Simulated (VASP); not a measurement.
## Geometry relaxation, with input and output: Ge (part 1 of 2)

- system: Ge (Fd-3m, 2 atoms in the cell)
- method: Kohn-Sham DFT of a periodic cell, LDA, VASP PAW LDA potentials, recommended, no spin polarisation (VASP 6.6.1)

The structure derives from an entry of the Crystallography Open Database.

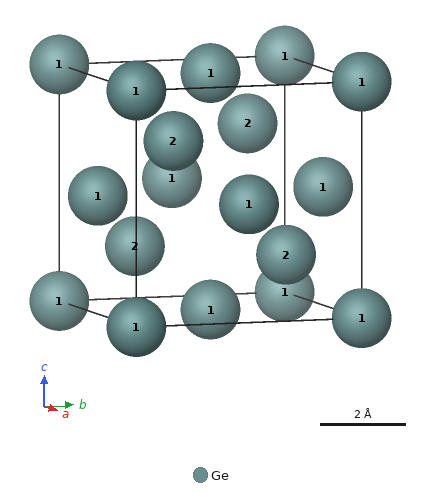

**Figure 1.** The input geometry (spheres-only view of the cell 4 times as large as that of the calculation, set on its symmetry axes, seen slightly off an axis; atoms are numbered from 1 in the order of the input).

**INCAR**
```
SYSTEM = Ge
ALGO = Normal
EDIFF = 1E-6
EDIFFG = -0.01
ENCUT = 600
GGA = CA
IBRION = 2
ISIF = 3
ISMEAR = 0
LASPH = .True.
LCHARG = .False.
LREAL = .False.
LWAVE = .False.
NELM = 80
NSW = 90
PREC = Accurate
SIGMA = 0.03
```

**KPOINTS**
```
k-points
0
Gamma
  10 10 10
  0 0 0
```

**POSCAR**
```
Ge
1.0
    0.0000000000      2.8289100000      2.8289100000
    2.8289100000      0.0000000000      2.8289100000
    2.8289100000      2.8289100000      0.0000000000
Ge
2
Direct
    0.0000000000      0.0000000000      0.0000000000
    0.2500000000      0.2500000000      0.2500000000
```

Machine: 1 thread of Intel Xeon (Emerald Rapids), 128 GiB of memory available, shared host.

Command:
```bash
cat potpaw_LDA.64/Ge_d/POTCAR > POTCAR
mpirun -np 1 vasp_std > vasp.out
```

**OSZICAR**
```
N       E                     dE             d eps       ncg     rms          rms(c)
DAV:   1     0.168743528873E+03    0.16874E+03   -0.16586E+04  1732   0.449E+03
DAV:   2     0.115558532823E+02   -0.15719E+03   -0.15445E+03  1700   0.565E+02
DAV:   3    -0.986277862099E+01   -0.21419E+02   -0.21185E+02  1826   0.153E+02
DAV:   4    -0.105492997367E+02   -0.68652E+00   -0.68456E+00  1968   0.314E+01
DAV:   5    -0.105605927098E+02   -0.11293E-01   -0.11289E-01  1910   0.409E+00    0.327E+00
DAV:   6    -0.104441300408E+02    0.11646E+00   -0.44570E-02  1806   0.191E+00    0.189E+00
DAV:   7    -0.103852525548E+02    0.58877E-01   -0.91711E-02  1782   0.233E+00    0.139E-01
DAV:   8    -0.103859514028E+02   -0.69885E-03   -0.57337E-03  1856   0.103E+00    0.416E-02
DAV:   9    -0.103859722287E+02   -0.20826E-04   -0.11437E-04  2120   0.147E-01    0.151E-02
DAV:  10    -0.103859692861E+02    0.29425E-05   -0.13115E-05  2200   0.560E-02    0.392E-03
DAV:  11    -0.103859688894E+02    0.39671E-06   -0.15869E-06  1316   0.948E-03
   1 F= -.10385969E+02 E0= -.10385945E+02  d E =-.103860E+02
       N       E                     dE             d eps       ncg     rms          rms(c)
DAV:   1    -0.105724769216E+02   -0.18651E+00   -0.24999E+00  2236   0.323E+01    0.254E+00
DAV:   2    -0.104347555742E+02    0.13772E+00   -0.19952E-01  2202   0.976E+00    0.124E+00
DAV:   3    -0.103916322648E+02    0.43123E-01   -0.67728E-02  2226   0.492E+00    0.319E-01
DAV:   4    -0.103884434335E+02    0.31888E-02   -0.79330E-03  2174   0.187E+00    0.687E-02
DAV:   5    -0.103883638490E+02    0.79584E-04   -0.54770E-04  1916   0.469E-01    0.448E-02
DAV:   6    -0.103883616395E+02    0.22095E-05   -0.32021E-05  2134   0.114E-01    0.228E-03
DAV:   7    -0.103883617285E+02   -0.88927E-07   -0.14269E-06  1098   0.210E-02
   2 F= -.10388362E+02 E0= -.10388356E+02  d E =-.239284E-02
       N       E                     dE             d eps       ncg     rms          rms(c)
DAV:   1    -0.104026038693E+02   -0.14242E-01   -0.19504E-01  2236   0.943E+00    0.687E-01
DAV:   2    -0.103923080048E+02    0.10296E-01   -0.14402E-02  2200   0.255E+00    0.340E-01
DAV:   3    -0.103890397896E+02    0.32682E-02   -0.54815E-03  2226   0.139E+00    0.821E-02
DAV:   4    -0.103888059723E+02    0.23382E-03   -0.65661E-04  2174   0.545E-01    0.177E-02
DAV:   5    -0.103888009378E+02    0.50345E-05   -0.56036E-05  2016   0.153E-01    0.132E-02
DAV:   6    -0.103888003985E+02    0.53930E-06   -0.42134E-06  1574   0.442E-02
   3 F= -.10388800E+02 E0= -.10388775E+02  d E =-.283151E-02
```

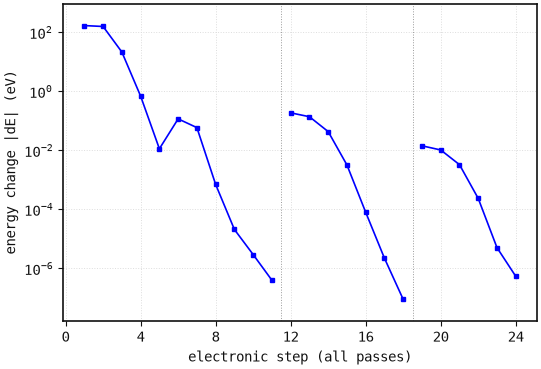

**Figure 2.** Convergence of the self-consistent field: energy change |dE| against the electronic step. Each stretch between dotted lines is the SCF of one geometry step of a relaxation. The 3 ionic steps take 6 to 11 electronic steps each. The density is held fixed in the first few steps, and dE rises again when its update begins.

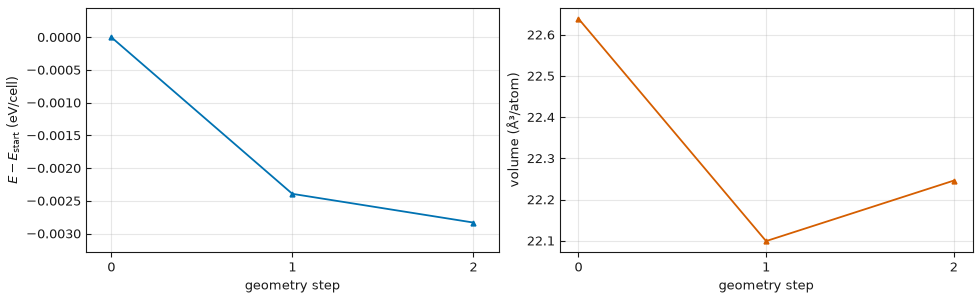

**Figure 3.** Progress of the relaxation, step by step (steps are counted from 0).

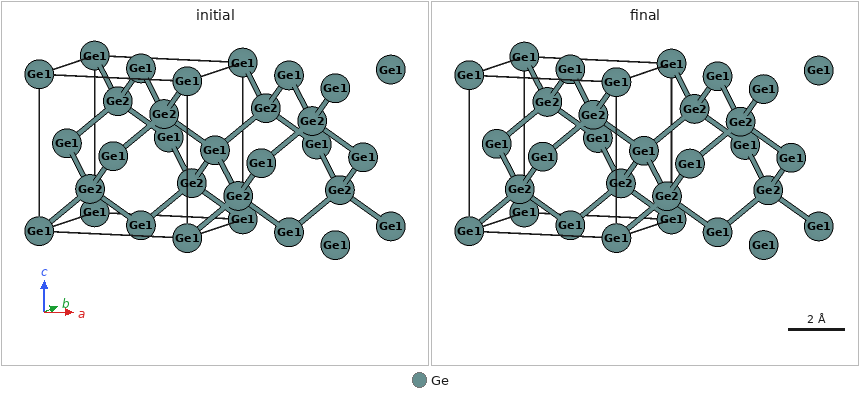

**Figure 4.** Before (left) and after (right) the relaxation, at one scale (ball-and-stick view of the cell 4 times as large as that of the calculation, set on its symmetry axes, repeated 2 × 1 × 1, seen slightly off an axis). The atoms keep their places relative to the cell (all moves are under 0.005 Å). The drawn cell changes as follows: a = b = c 5.658 → 5.625 Å (−0.6 %); the volume changes by −1.7 %. Distances before and after: Ge1–Ge2 2.450 → 2.436 Å. The space group stays Fd-3m (No. 227). The energy falls by 2.8 meV per cell of the calculation in 2 geometry steps. All forces vanish by symmetry, so only the cell relaxes. (Atoms are counted from 1 in the order of the input.)

**Parts of OUTCAR**
```
SYSTEM = Ge
   EDIFF = 1E-6
   EDIFFG = -0.01
   ENCUT = 600
   GGA = CA
   IBRION = 2
   ISIF = 3
   ISMEAR = 0
   LASPH = .True.
   LREAL = .False.
   NELM = 80
   NSW = 90
   PREC = Accurate

 ion  position               nearest neighbor table
   1  0.000  0.000  0.000-   2 2.45   2 2.45   2 2.45   2 2.45
   2  0.250  0.250  0.250-   1 2.45   1 2.45   1 2.45   1 2.45

  LATTYP: Found a face centered cubic cell.
 ALAT       =     5.6578200000

  Lattice vectors:

 A1 = (   0.0000000000,   2.8289100000,   2.8289100000)
 A2 = (   2.8289100000,   0.0000000000,   2.8289100000)
 A3 = (   2.8289100000,   2.8289100000,   0.0000000000)

Analysis of symmetry for initial positions (statically):
=====================================================================
 Subroutine PRICEL returns:
 Original cell was already a primitive cell.

 Routine SETGRP: Setting up the symmetry group for a
 face centered cubic supercell.

 Subroutine GETGRP returns: Found 48 space group operations
 (whereof 24 operations were pure point group operations)
 out of a pool of 48 trial point group operations.

The static configuration has the point symmetry T_d .
 The point group associated with its full space group is O_h .

Analysis of symmetry for dynamics (positions and initial velocities):
=====================================================================
 Subroutine PRICEL returns:
 Original cell was already a primitive cell.

 Routine SETGRP: Setting up the symmetry group for a
 face centered cubic supercell.

 Subroutine GETGRP returns: Found 48 space group operations
 (whereof 24 operations were pure point group operations)
 out of a pool of 48 trial point group operations.

The dynamic configuration has the point symmetry T_d .
 The point group associated with its full space group is O_h .

 Subroutine INISYM returns: Found 48 space group operations
 (whereof 24 operations are pure point group operations),
 and found     1 'primitive' translations

----------------------------------------------------------------------------------------

                                     Primitive cell

  volume of cell :      45.2780

  direct lattice vectors                    reciprocal lattice vectors
     0.000000000  2.828910000  2.828910000    -0.176746521  0.176746521  0.176746521
     2.828910000  0.000000000  2.828910000     0.176746521 -0.176746521  0.176746521
     2.828910000  2.828910000  0.000000000     0.176746521  0.176746521 -0.176746521

  length of vectors
     4.000682889  4.000682889  4.000682889     0.306133954  0.306133954  0.306133954

  position of ions in fractional coordinates (direct lattice)
     0.000000000  0.000000000  0.000000000
     0.250000000  0.250000000  0.250000000

  ion indices of the primitive-cell ions
   primitive index   ion index
                 1           1
                 2           2

----------------------------------------------------------------------------------------

 KPOINTS: k-points

Automatic generation of k-mesh.
 Grid dimensions read from file:
 generate k-points for:   10   10   10

 Generating k-lattice:

  Cartesian coordinates                     Fractional coordinates (reciprocal lattice)
    -0.017674652  0.017674652  0.017674652     0.100000000  0.000000000  0.000000000
     0.017674652 -0.017674652  0.017674652     0.000000000  0.100000000  0.000000000
     0.017674652  0.017674652 -0.017674652     0.000000000  0.000000000  0.100000000

  Length of vectors
     0.030613395  0.030613395  0.030613395

  Shift w.r.t. Gamma in fractional coordinates (k-lattice)
     0.000000000  0.000000000  0.000000000

 Subroutine IBZKPT returns following result:
 ===========================================

 Found     47 irreducible k-points:

 Following reciprocal coordinates:
            Coordinates               Weight
  0.000000  0.000000  0.000000      1.000000
  0.100000  0.000000  0.000000      8.000000
  0.200000  0.000000  0.000000      8.000000
  0.300000  0.000000  0.000000      8.000000
  0.400000  0.000000  0.000000      8.000000
  0.500000  0.000000  0.000000      4.000000
  0.100000  0.100000  0.000000      6.000000
  0.200000  0.100000  0.000000     24.000000
  0.300000  0.100000  0.000000     24.000000
  0.400000  0.100000  0.000000     24.000000
  0.500000  0.100000  0.000000     24.000000
 -0.400000  0.100000  0.000000     24.000000
 -0.300000  0.100000  0.000000     24.000000
 -0.200000  0.100000  0.000000     24.000000
 -0.100000  0.100000  0.000000     12.000000
  0.200000  0.200000  0.000000      6.000000
  0.300000  0.200000  0.000000     24.000000
  0.400000  0.200000  0.000000     24.000000
  0.500000  0.200000  0.000000     24.000000
 -0.400000  0.200000  0.000000     24.000000
 -0.300000  0.200000  0.000000     24.000000
 -0.200000  0.200000  0.000000     12.000000
  0.300000  0.300000  0.000000      6.000000
  0.400000  0.300000  0.000000     24.000000
 [... further k-points ...]
   k-points           NKPTS =     47   k-points in BZ     NKDIM =     47   number of bands    NBANDS=     18
   number of dos      NEDOS =    301   number of ions     NIONS =      2
   total plane-waves  NPLWV =  32768
   dimension x,y,z NGX =    32 NGY =   32 NGZ =   32
   dimension x,y,z NGXF=    64 NGYF=   64 NGZF=   64
   ions per type =               2
   NGX,Y,Z   is equivalent  to a cutoff of  13.30, 13.30, 13.30 a.u.
   NGXF,Y,Z  is equivalent  to a cutoff of  26.59, 26.59, 26.59 a.u.
 SYSTEM =  Ge
   PREC   = accura    normal or accurate (medium, high low for compatibility)
   ISTART =      0    job   : 0-new  1-cont  2-samecut
   ICHARG =      2    charge: 1-file 2-atom 10-const
   ISPIN  =      1    spin polarized calculation?
   LNONCOLLINEAR =      F non collinear calculations
   LSORBIT =      F    spin-orbit coupling
   LASPH  =      T    aspherical Exc in radial PAW
   ENCUT  =  600.0 eV  44.10 Ry    6.64 a.u.   7.99  7.99  7.99*2*pi/ulx,y,z
   NELM   =     80;   NELMIN=  2; NELMDL= -5     # of ELM steps
   EDIFF  = 0.1E-05   stopping-criterion for ELM
   LREAL  =      F    real-space projection
   EDIFFG = -.1E-01   stopping-criterion for IOM
   NSW    =     90    number of steps for IOM
   IBRION =      2    ionic relax: 0-MD 1-quasi-New 2-CG
   NFREE  =      1    steps in history (QN), initial steepest desc. (CG)
   ISIF   =      3    stress and relaxation
   ISYM   =      2    0-nonsym 1-usesym 2-fastsym
   POTIM  = 0.5000    time-step for ionic-motion
   TEBEG  =    0.0;   TEEND  =   0.0 temperature during run
   PSTRESS=    0.0 pullay stress
   NELECT =      28.0000    total number of electrons
   NUPDOWN=      -1.0000    fix difference up-down
   EMIN   =  10.00;   EMAX   =-10.00  energy-range for DOS
   EFERMI =   0.00;   METHOD = LEGACY
   ISMEAR =     0;   SIGMA  =   0.03  broadening in eV -4-tet -1-fermi 0-gaus
   EFERMI_NEDOS =   21; number of points for ismear=-14 and -15
   IALGO  =     38    algorithm
   IMIX   =      4    mixing-type and parameters
     AMIX     =   0.40;   BMIX     =  1.00
     AMIX_MAG =   1.60;   BMIX_MAG =  1.00
  volume/ion in A,a.u.               =      22.64       152.78
  Fermi-wavevector in a.u.,A,eV,Ry     =   1.394756  2.635708 26.468033  1.945346
  Thomas-Fermi vector in A             =   2.518275
   LORBIT       =      0    0 simple, 1 ext, 2 COOP (PROOUT), +10 PAW based schemes
   GGA     = CA    functional components
   LHFCALC =     F    Hartree Fock is set to
   AEXX    =    0.0000 exact exchange contribution
   IVDW    =     0    specifies the selected vdW correction
   LEPSILON=     F    determine dielectric tensor
   LRPA    =     F    only Hartree local field effects (RPA)
 conjugate gradient relaxation of ions
 non-spin polarized calculation
 Gauss-broadening in eV      SIGMA  =   0.03
  energy-cutoff  :      600.00
  volume of cell :       45.28
 maximum number of plane-waves:      1524
   NGX = 15   NGY = 15   NGZ = 15

--------------------------------------- Ionic step        1  -------------------------------------------

 number of electron      28.0000013 magnetization
```

Cost: the LDA cell relaxation behind this (2 atoms in its input) took 33 s of wall time on one MPI rank of Intel Xeon Platinum 8559C (Emerald Rapids). The machine was shared with other jobs.
